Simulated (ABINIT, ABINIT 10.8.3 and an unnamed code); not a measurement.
**Excitons of BN (P6_3/mmc): kernels and approximations**

Aim: the absorption spectrum of BN (P6_3/mmc) with electron-hole interaction, and what each part of the kernel does.

Main program and level: ABINIT 10.8.3 and the unnamed code; PBE and many-body steps on it, plane waves.

## (1) The structure

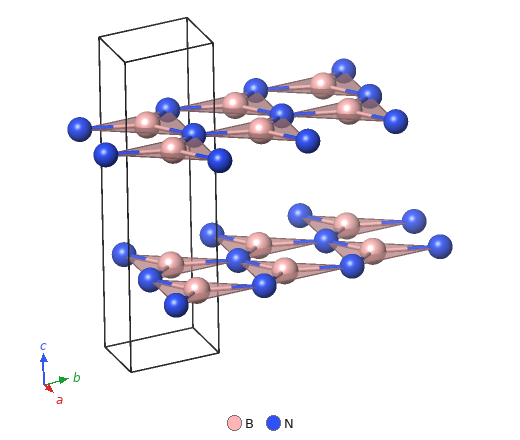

The starting structure, seen slightly off an axis (boron pink, nitrogen blue). 2×3×1 cells are drawn. Some periodic images of atoms are drawn too.

The cell and positions come from the Crystallography Open Database and are kept as given unless a step says otherwise.

## (2) Empty states on the mesh, 6×6×4 mesh, 86 bands

This step: ABINIT 10.8.3; DFT, PBE, plane waves, norm-conserving pseudopotentials.

The sums over transitions need many empty states on a uniform mesh; this step solves for them.

Input file run.abi:

```
acell 3*1.0 Angstrom
rprim 
  2.503989999987 0.000000000003 0.000000000000
  -1.251994999996 2.168518950810 0.000000000000
  0.000000000000 0.000000000000 6.661200000000
ntypat 2
znucl 5 7
natom 4
typat 1 1 2 2
xred 
  0.333333333333 0.666666666667 0.250000000000
  0.666666666667 0.333333333333 0.750000000000
  0.333333333333 0.666666666667 0.750000000000
  0.666666666667 0.333333333333 0.250000000000
pp_dirpath "pseudos"
pseudos "B.upf, N.upf"
ecut 36
ngkpt 6 6 4
nshiftk 1
shiftk 0 0 0
kptopt 1
chksymbreak 0
irdden 1
istwfk *1
nband 86
prtvol 0
optdriver 6
gwr_task "HDIAGO"
paral_kgb 0
occopt 1
indata_prefix "in"
outdata_prefix "out"
tmpdata_prefix "tmp"
```

Run with:

```console
$ OMP_NUM_THREADS=1 mpirun -n 8 abinit run.abi > log
```

The log of the run:

```text
.Version 10.8.3 of ABINIT. v10.8.2 released Aug 2026.

 Symmetries : space group P6_3/m m c (#194); Bravais hP (primitive hexag.)
[... echo of the input left out ...]
== DATASET  1 ==================================================================
-   mpi_nproc: 8, omp_nthreads: 1 (-1 if OMP is not activated)

--- !DatasetInfo
iteration_state: {dtset: 1, }
dimensions: {natom: 4, nkpt: 21, mband: 86, nsppol: 1, nspinor: 1, nspden: 1, mpw: 2542, }
cutoff_energies: {ecut:  36.0, pawecutdg:  -1.0, }
[...]
Indirect band gap semiconductor
 Fundamental gap:     4.314 (eV)
   VBM:     2.782 (eV) at k: [ 3.3333E-01,  3.3333E-01,  5.0000E-01]
   CBM:     7.096 (eV) at k: [ 5.0000E-01,  0.0000E+00,  0.0000E+00]
 Direct gap:         4.670 (eV) at k: [ 3.3333E-01,  3.3333E-01,  5.0000E-01]

== END DATASET(S) ==============================================================
================================================================================

 -outvars: echo values of variables after computation  --------
           etotal      0.0000000000E+00
            nband          86
             nkpt          21
          spgroup         194
 [... the other variables as echoed above ...]

 Calculation completed.
```

It took 71 s on 8 MPI ranks of Arm Neoverse N1, shared host; peak memory 3.2 GiB; 9.4 min of CPU time.

Numbers from this step:

```
gap                                                           : 4.314 eV
k of the valence top                                          : 0.3333, 0.3333, 0.5
k of the conduction bottom                                    : 0.5, 0, 0
least direct gap                                              : 4.670 eV
k points computed                                             : 21
lowest point of the top converged band, above the valence top : 76.5560 eV
```

On this mesh the gap is 4.314 eV.

The density comes from a self-consistent run that is not shown.

## (3) Screening, 6×6×4 mesh, 78 bands, screening to 149.7 eV

The RPA dielectric matrix is built and inverted for each q.

This step: RPA screening on PBE, plane waves, norm-conserving pseudopotentials.

Changes to run.abi since step 2:

```diff
@@ -22,10 +22,11 @@
 chksymbreak 0
-irdden 1
 istwfk *1
-nband 86
-prtvol 0
-optdriver 6
-gwr_task "HDIAGO"
-paral_kgb 0
 occopt 1
+irdwfk 1
+optdriver 3
+nband 78
+ecuteps 5.5
+inclvkb 2
+awtr 1
+symchi 1
 indata_prefix "in"
```

The log of the run:

```text
.Version 10.8.3 of ABINIT. v10.8.2 released Aug 2026.

 Symmetries : space group P6_3/m m c (#194); Bravais hP (primitive hexag.)
[... echo of the input left out ...]
== DATASET  1 ==================================================================
-   mpi_nproc: 8, omp_nthreads: 1 (-1 if OMP is not activated)

--- !DatasetInfo
iteration_state: {dtset: 1, }
dimensions: {natom: 4, nkpt: 21, mband: 78, nsppol: 1, nspinor: 1, nspden: 1, mpw: 2542, }
cutoff_energies: {ecut:  36.0, pawecutdg:  -1.0, }
[...]
--------------------------------------------------------------------------------
[... chi0 elements left out ...]
 For q-point:  0.000010 0.000020 0.000030
  dielectric constant =   4.2302
  dielectric constant without local fields =   4.5477

  Average fulfillment of the sum rule on Im[epsilon] for q-point    1 :     79.62  [%]
[... wings left out ...]
  q-point number  2        q = ( 0.166667, 0.000000, 0.000000) [r.l.u.]
--------------------------------------------------------------------------------
[... chi0 elements left out ...]
  Average fulfillment of the sum rule on Im[epsilon] for q-point    2 :     87.31  [%]

 [... 19 further q-points ...]
```

It took 51 s on 8 MPI ranks; peak memory 1.2 GiB; 6.8 min of CPU time.

Numbers from this step:

```
ε∞ with local fields, on this mesh, along the program's q direction : 4.230
the same without local fields                                       : 4.548
plasma frequency                                                    : 24.70 eV
plane waves in the screening matrix                                 : 151
```

Local fields lower ε∞ by 7 %. On a Γ-centred mesh this coarse the value itself is usually too large, while a short band sum pulls it down.

## (4) Self-energy, 6×6×4 mesh, 78 bands, screening to 149.7 eV

The self-energy is evaluated for the states that the input lists, and the levels follow from it, in one-shot runs by the linearised quasiparticle equation.

This step: G0W0 on PBE, plane waves, norm-conserving pseudopotentials.

Changes to run.abi since step 3:

```diff
@@ -25,8 +25,19 @@
 irdwfk 1
-optdriver 3
+optdriver 4
 nband 78
+gwcalctyp 0
+ecutsigx 36
+symsigma 1
+nkptgw 3
+kptgw 
+  0.3333333333 0.3333333333 0.5000000000
+  0.5000000000 0.0000000000 0.0000000000
+  0.0000000000 0.0000000000 0.0000000000
+bdgw 
+  7 10
+  7 10
+  7 10
 ecuteps 5.5
-inclvkb 2
-awtr 1
-symchi 1
+irdscr 1
+ppmodel 1
 indata_prefix "in"
```

The log of the run:

```text
.Version 10.8.3 of ABINIT. v10.8.2 released Aug 2026.

 Symmetries : space group P6_3/m m c (#194); Bravais hP (primitive hexag.)
[... echo of the input left out ...]
== DATASET  1 ==================================================================
-   mpi_nproc: 8, omp_nthreads: 1 (-1 if OMP is not activated)

--- !DatasetInfo
iteration_state: {dtset: 1, }
dimensions: {natom: 4, nkpt: 21, mband: 78, nsppol: 1, nspinor: 1, nspden: 1, mpw: 2542, }
cutoff_energies: {ecut:  36.0, pawecutdg:  -1.0, }
[...]
Band     E0 <VxcDFT>   SigX SigC(E0)      Z dSigC/dE  Sig(E)    E-E0       E
[...]
9   8.056  -8.607  -4.485  -3.679   0.855  -0.170  -8.228   0.380   8.436
       10  13.045 -13.671  -7.109  -4.686   0.805  -0.243 -12.162   1.509  14.554

== END DATASET(S) ==============================================================
================================================================================

 -outvars: echo values of variables after computation  --------
           etotal      0.0000000000E+00
            nband          78
             nkpt          21
          spgroup         194
 [... the other variables as echoed above ...]

 Calculation completed.
```

It took 11 s on 8 MPI ranks; peak memory 1.2 GiB.

Numbers from this step:

- G0W0 gap on the points computed: 5.710 eV
- starting gap on the mesh: 4.314 eV
- k of the valence top: 0.3333, 0.3333, 0.5
- k of the conduction bottom: 0.5, 0, 0
- least direct G0W0 gap on the computed points: 6.195 eV

The gap on the mesh goes from 4.31 eV to 5.71 eV, a correction of +1.40 eV.

The gap opens by 1.396 eV; the next steps shift the empty bands rigidly by 1.396 eV. The least direct G0W0 gap is 6.195 eV, so this shift leaves the direct transitions −0.13 eV off.

## (5) Excitons

Light makes an electron and a hole together. The Bethe-Salpeter equation adds their screened attraction and their exchange, in a window of bands around the gap.

This step: Bethe-Salpeter equation on PBE with a scissors shift, plane waves, norm-conserving pseudopotentials.

Changes to run.abi since step 4:

```diff
@@ -25,19 +25,17 @@
 irdwfk 1
-optdriver 4
-nband 78
-gwcalctyp 0
-ecutsigx 36
-symsigma 1
-nkptgw 3
-kptgw 
-  0.3333333333 0.3333333333 0.5000000000
-  0.5000000000 0.0000000000 0.0000000000
-  0.0000000000 0.0000000000 0.0000000000
-bdgw 
-  7 10
-  7 10
-  7 10
-ecuteps 5.5
+optdriver 99
+bs_calctype 1
+mbpt_sciss 1.396 eV
+bs_loband 4
+nband 11
+bs_exchange_term 1
+bs_coulomb_term 11
+bs_coupling 0
+bs_algorithm 1
+bs_freq_mesh 0 12 0.1 eV
+zcut 0.15 eV
+ecuteps 4
+ecutwfn 18
+inclvkb 2
 irdscr 1
-ppmodel 1
 indata_prefix "in"
```

The log of the run:

```text
.Version 10.8.3 of ABINIT. v10.8.2 released Aug 2026.

 Symmetries : space group P6_3/m m c (#194); Bravais hP (primitive hexag.)
[... echo of the input left out ...]
== DATASET  1 ==================================================================
-   mpi_nproc: 8, omp_nthreads: 1 (-1 if OMP is not activated)

--- !DatasetInfo
iteration_state: {dtset: 1, }
dimensions: {natom: 4, nkpt: 21, mband: 11, nsppol: 1, nspinor: 1, nspden: 1, mpw: 924, }
cutoff_energies: {ecut:  18.0, pawecutdg:  -1.0, }
electrons: {nelect:   1.60000000E+01, charge:   0.00000000E+00, occopt:   1.00000000E+00, tsmear:   1.00000000E-02, }

 Exciton: Calculation of dielectric properties by solving the Bethe-Salpeter equation
 in frequency domain and reciprocal space on a transitions basis set.
 Based on a program developed by L. Reining, V. Olevano, F. Sottile,
 S. Albrecht, and G. Onida. Incorporated in ABINIT by M. Giantomassi.

.Using double precision arithmetic ; gwpc =  8

[... cell and pseudopotentials left out ...]
--------------------------------------------------------------------------------

 ==== K-mesh for the wavefunctions ====
 Number of points in the irreducible wedge :    21
[... list of points left out ...]
 Together with 24 symmetry operations and time-reversal symmetry
 yields   144 points in the full Brillouin Zone.

 ==== Q-mesh for the screening function ====
 Number of points in the irreducible wedge :    21
[... list of points left out ...]
 Together with 24 symmetry operations and time-reversal symmetry
 yields   144 points in the full Brillouin Zone.

 vcoul_init : cutoff-mode = AUXILIARY_FUNCTION
 q-points for optical limit:   1
     1)      0.000010    0.000020    0.000030
 setmesh: FFT mesh size selected  =    12x   12x   36
          total number of points  =         5184

 ==== Fundamental parameters for the solution of the Bethe-Salpeter equation: ====
 Algorithm: Direct diagonalization.
 Dimension of the v, W matrices,  npweps  = 83
 Cutoff for the wavefunctions,    npwwfn  = 883
 Number of k-points in the IBZ,   nkibz   = 21
 Highest empty band included,     nband   = 11
 === Spin UP ===
 Number of resonant transitions          2160
 Lowest occupied state                   4
 Highest occupied state                  8
 Lowest unoccupied state                 9
 Highest unoccupied state                11
 Minimum frequency [eV]           Emin    =   0.00
 Maximum frequency [eV]           Emax    =  12.00
 Frequency step [eV]              dE      =   0.10
 Lorentzian broadening [eV]       eta     =   0.15
 RPA L0 with KS energies and KS wavefunctions
 Scissors operator energy [eV] =          1.40
 Local fields effects (v term) included
 Excitonic effects (W term) included
 Full W_GG' included
 W is read from an external SCR file
 Resonant-only calculation (Hermitian case)

 Calculating epsilon_Macro(q-->0,w), along the following directions:
 q = (  0.652202  0.000000  0.000000) [r.l.u.]
 q = (  0.000000  0.652202  0.000000) [r.l.u.]
 q = (  0.000000  0.000000  2.003418) [r.l.u.]
 q = (  0.753098 -0.376549  0.000000) [r.l.u.]
 q = (  0.000000  0.652202  0.000000) [r.l.u.]
 q = (  0.000000  0.000000  2.003418) [r.l.u.]
 Number of electrons calculated from density =   15.9895; Expected =   16.0000
 average of density, n =  0.065507
 r_s =    1.5389
 omega_plasma =   24.6889 [eV]

. Writing resonant excitonic Hamiltonian on file out_BSR; file size=   0.03 [Gb].
 Direct diagonalization of the resonant excitonic Hamiltonian, Matrix size= 2160
. Using LAPACK sequential version.
 Excitonic eigenvalues in eV up to n=   32
   5.19324   5.19722   5.28401   5.29225   5.46876   5.47820   5.50144   5.51156
   5.52003   5.58480   5.59059   5.68618   5.69782   5.73054   5.75128   5.75208
   5.75765   5.76812   5.77664   5.78394   5.78433   5.84137   5.84475   5.86877
   5.86963   5.88992   5.89176   5.92943   5.93068   5.93580   6.05131   6.05665

 First excitonic eigenvalue=    5.19 [eV]
 Last  excitonic eigenvalue=   21.00 [eV]

 GW  direct gap       6.07  0.00 [eV]
 EXC direct gap       5.19  0.00 [eV]
 EXC binding energy   0.87  0.00 [eV]

 Excitonic eigenvalues up to the GW energy gap [eV]
  1 (  5.19  0.00)
  2 (  5.20  0.00)
  3 (  5.28  0.00)
  4 (  5.29  0.00)
  5 (  5.47  0.00)
  6 (  5.48  0.00)
[...]
32 (  6.06  0.00)
 33 (  6.06  0.00)
 34 (  6.06  0.00)

 Macroscopic dielectric function:
 omega [eV] <KS_RPA_nlf>  <GW_RPA_nlf>  <BSE>
   0.0000   3.2031   0.0000   2.8314   0.0000   3.1472   0.0000
   0.1000   3.2036   0.0016   2.8317   0.0008   3.1477   0.0014
   0.2000   3.2052   0.0032   2.8325   0.0017   3.1491   0.0028
   0.3000   3.2078   0.0048   2.8339   0.0025   3.1515   0.0043
   0.4000   3.2115   0.0064   2.8359   0.0034   3.1548   0.0057
   0.5000   3.2163   0.0080   2.8384   0.0042   3.1590   0.0071
   0.6000   3.2221   0.0097   2.8415   0.0051   3.1643   0.0086
   0.7000   3.2291   0.0114   2.8452   0.0060   3.1705   0.0101
   0.8000   3.2373   0.0131   2.8495   0.0069   3.1778   0.0117
   0.9000   3.2466   0.0149   2.8543   0.0078   3.1861   0.0133

 Writing KS-RPA macroscopic dielectric function without local fields to file: out_RPA_NLF_MDF
 Writing GW-RPA macroscopic dielectric function without local fields to file: out_GW_NLF_MDF
 Writing EXC Macroscopic dielectric function to file: out_EXC_MDF

== END DATASET(S) ==============================================================
================================================================================

 -outvars: echo values of variables after computation  --------
           etotal      0.0000000000E+00
            nband          11
             nkpt          21
          spgroup         194
 [... the other variables as echoed above ...]

 Calculation completed.
```

The job ended after 1.9 min (8 MPI ranks; peak memory 0.66 GiB).

Numbers from this step:

```yaml
direct_gap_of_the_transition_levels: 6.065 eV
transitions_in_the_window: 2160
first_strong_exciton_over_a_fiftieth_of_the_strongest_listed: 5.193 eV
lowest_state: 5.193 eV
binding_of_the_lowest_state_below_the_direct_gap: 0.8722 eV
coulomb_term_of_one_mesh_cell: 0.5577 eV
```

The binding is 1.6 times the screened Coulomb term of one mesh cell (0.56 eV), so it is not shown settled.

The lowest state lies at 5.193 eV, 0.872 eV under the direct gap.

Lines within 3 meV are set at the lowest of them, and the highest group, which the list may cut short, is left out; lines within 3 meV are set at the lowest of them, and the highest group, which the list may cut short, is left out. Lines of the exciton spectrum (strongest = 100):

```tsv
position (eV)	oscillator strength, relative
5.193	22
5.197	74
5.284	100
5.292	78
5.469	8.1
5.478	0.0
5.501	0.2
5.512	1.1
5.520	0.8
5.585	0.1
5.591	0.0
5.686	1.7
5.698	0.1
```

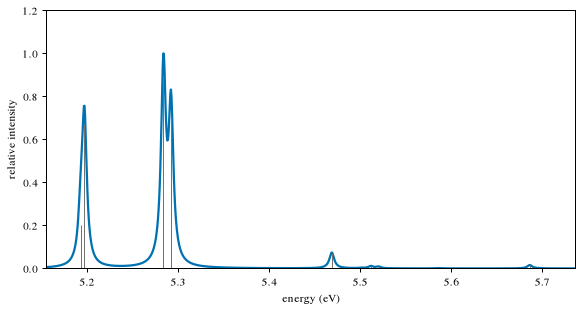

The exciton spectrum, broadened with Lorentzians of width 0.0063 eV; bars mark the lines.

The ε₂ has structure finer than the step of the table below, so its rows give means over 0.5 eV, whole bins alone (the curve runs from 0 to 11.9 eV). Peaks (eV: height): BSE 5.30: 6.64, 6.10: 8.98, 6.80: 7.00, 10.00: 3.98; no electron-hole interaction 6.20: 5.09, 7.10: 8.71, 7.90: 8.57, 11.40: 2.58; Kohn-Sham, no shift 4.80: 5.08, 5.70: 8.70, 6.50: 8.51, 10.60: 2.59.

Mean over the three Cartesian directions of q; broadening 0.15 eV; transition window only. Limits: finite bands, cutoff and mesh; coarse k mesh; exciton not shown settled in the k mesh. The ε₂ by photon energy; means over each step:

```tsv
photon energy (eV)	BSE	no electron-hole interaction	Kohn-Sham, no shift
0.5	0.00713	0.00422	0.00803
1.0	0.0149	0.00872	0.0169
1.5	0.0239	0.0137	0.0275
2.0	0.0354	0.0197	0.0414
2.5	0.0514	0.0271	0.0619
3.0	0.0755	0.0369	0.0959
3.5	0.117	0.0509	0.165
4.0	0.203	0.0725	0.375
4.5	0.471	0.110	2.19
5.0	2.89	0.193	3.37
5.5	4.42	0.489	4.59
6.0	6.94	3.02	5.82
6.5	6.09	2.81	6.33
7.0	4.90	5.84	2.89
7.5	1.86	5.06	1.26
8.0	0.715	6.42	0.520
8.5	0.496	2.26	0.536
9.0	0.680	1.06	0.890
9.5	1.36	0.467	1.73
10.0	3.21	0.615	2.27
10.5	1.56	0.953	2.40
11.0	1.11	1.93	2.15
11.5	1.34	2.32	1.75
```

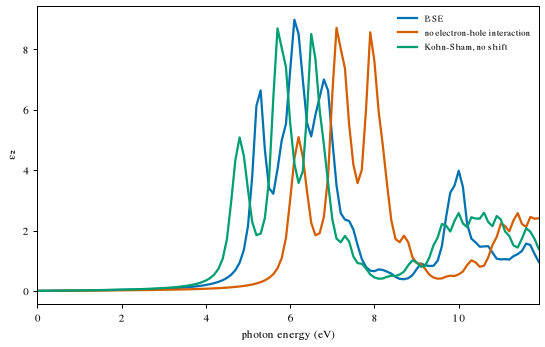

ε₂, plotted against photon energy.

## (6) Triplet (no exchange term)

Changes to run.abi since step 5:

```diff
@@ -28,5 +28,5 @@
 mbpt_sciss 1.396 eV
-bs_loband 4
-nband 11
-bs_exchange_term 1
+bs_loband 5
+nband 10
+bs_exchange_term 0
 bs_coulomb_term 11
@@ -34,3 +34,3 @@
 bs_algorithm 1
-bs_freq_mesh 0 12 0.1 eV
+bs_freq_mesh 0 10 0.1 eV
 zcut 0.15 eV
```

The log of the run:

```text
.Version 10.8.3 of ABINIT. v10.8.2 released Aug 2026.

 Symmetries : space group P6_3/m m c (#194); Bravais hP (primitive hexag.)
[... echo of the input left out ...]
== DATASET  1 ==================================================================
-   mpi_nproc: 8, omp_nthreads: 1 (-1 if OMP is not activated)

--- !DatasetInfo
iteration_state: {dtset: 1, }
dimensions: {natom: 4, nkpt: 21, mband: 10, nsppol: 1, nspinor: 1, nspden: 1, mpw: 924, }
cutoff_energies: {ecut:  18.0, pawecutdg:  -1.0, }
electrons: {nelect:   1.60000000E+01, charge:   0.00000000E+00, occopt:   1.00000000E+00, tsmear:   1.00000000E-02, }

 Exciton: Calculation of dielectric properties by solving the Bethe-Salpeter equation
 in frequency domain and reciprocal space on a transitions basis set.
 Based on a program developed by L. Reining, V. Olevano, F. Sottile,
 S. Albrecht, and G. Onida. Incorporated in ABINIT by M. Giantomassi.

.Using double precision arithmetic ; gwpc =  8

[... cell and pseudopotentials left out ...]
--------------------------------------------------------------------------------

 ==== K-mesh for the wavefunctions ====
 Number of points in the irreducible wedge :    21
[... list of points left out ...]
 Together with 24 symmetry operations and time-reversal symmetry
 yields   144 points in the full Brillouin Zone.

 ==== Q-mesh for the screening function ====
 Number of points in the irreducible wedge :    21
[... list of points left out ...]
 Together with 24 symmetry operations and time-reversal symmetry
 yields   144 points in the full Brillouin Zone.

 vcoul_init : cutoff-mode = AUXILIARY_FUNCTION
 q-points for optical limit:   1
     1)      0.000010    0.000020    0.000030
 setmesh: FFT mesh size selected  =    12x   12x   36
[...]
average of density, n =  0.065507
 r_s =    1.5389
 omega_plasma =   24.6889 [eV]

. Writing resonant excitonic Hamiltonian on file out_BSR; file size=   0.01 [Gb].
 Direct diagonalization of the resonant excitonic Hamiltonian, Matrix size= 1152
. Using LAPACK sequential version.
 Excitonic eigenvalues in eV up to n=   32
   5.15562   5.16217   5.24878   5.25596   5.46772   5.46828   5.48500   5.49476
   5.50541   5.58231   5.58241   5.68006   5.68037   5.72412   5.72513   5.75051
   5.75213   5.75588   5.76127   5.77599   5.77662   5.84101   5.84126   5.86457
   5.86805   5.88980   5.89140   5.90217   5.91662   5.93085   5.98401   6.05138

 First excitonic eigenvalue=    5.16 [eV]
 Last  excitonic eigenvalue=   14.25 [eV]

 GW  direct gap       6.07  0.00 [eV]
 EXC direct gap       5.16  0.00 [eV]
 EXC binding energy   0.91  0.00 [eV]

 Excitonic eigenvalues up to the GW energy gap [eV]
  1 (  5.16  0.00)
  2 (  5.16  0.00)
  3 (  5.25  0.00)
[...]
34 (  6.06  0.00)
 35 (  6.06  0.00)

 Macroscopic dielectric function:
 omega [eV] <KS_RPA_nlf>  <GW_RPA_nlf>  <BSE>
   0.0000   2.7430   0.0000   2.4187   0.0000   2.7160   0.0000
   0.1000   2.7435   0.0015   2.4190   0.0008   2.7165   0.0014
   0.2000   2.7450   0.0030   2.4198   0.0015   2.7178   0.0028
[...]
0.8000   2.7752   0.0123   2.4353   0.0063   2.7458   0.0114
   0.9000   2.7839   0.0140   2.4398   0.0071   2.7539   0.0130

 Writing KS-RPA macroscopic dielectric function without local fields to file: out_RPA_NLF_MDF
 Writing GW-RPA macroscopic dielectric function without local fields to file: out_GW_NLF_MDF
 Writing EXC Macroscopic dielectric function to file: out_EXC_MDF

== END DATASET(S) ==============================================================
================================================================================

 -outvars: echo values of variables after computation  --------
           etotal      0.0000000000E+00
            nband          10
             nkpt          21
          spgroup         194
 [... the other variables as echoed above ...]

 Calculation completed.
```

Elapsed: 27 s, on 8 MPI ranks; peak memory 0.6 GiB; 3.6 min of CPU time.

The lowest triplet lies at 5.156 eV; without spin-orbit coupling triplets are dark, so no spectrum is read.

(Part 1 of 3 ends here.)

[Paths, hosts, dates, memory and timing lines, banners, echoed tables and standing remarks are left out of the program output.]

[Logs are printed without paths, hosts, clocks, repeated set-up lines and the standing remarks that a program may print on its own settings, such as how far it seeks lower states.]

[Runs of the session that timed out or met a known fault of the program may be left out.]

[Hosts, paths, dates, database ids (printed as entryN), source tags and the programs' standing remarks are cut or masked in the printed files.]

[G0W0 gaps are taken among the corrected bands and points alone; a level outside them can change the order at an edge.]

[Where the unnamed code stands beside ABINIT at settings called matched, ABINIT's density can come from a denser mesh and the files from another edition; pairs whose starting gaps differed by over 0.03 eV were left out, so agreement reads better than it is.]
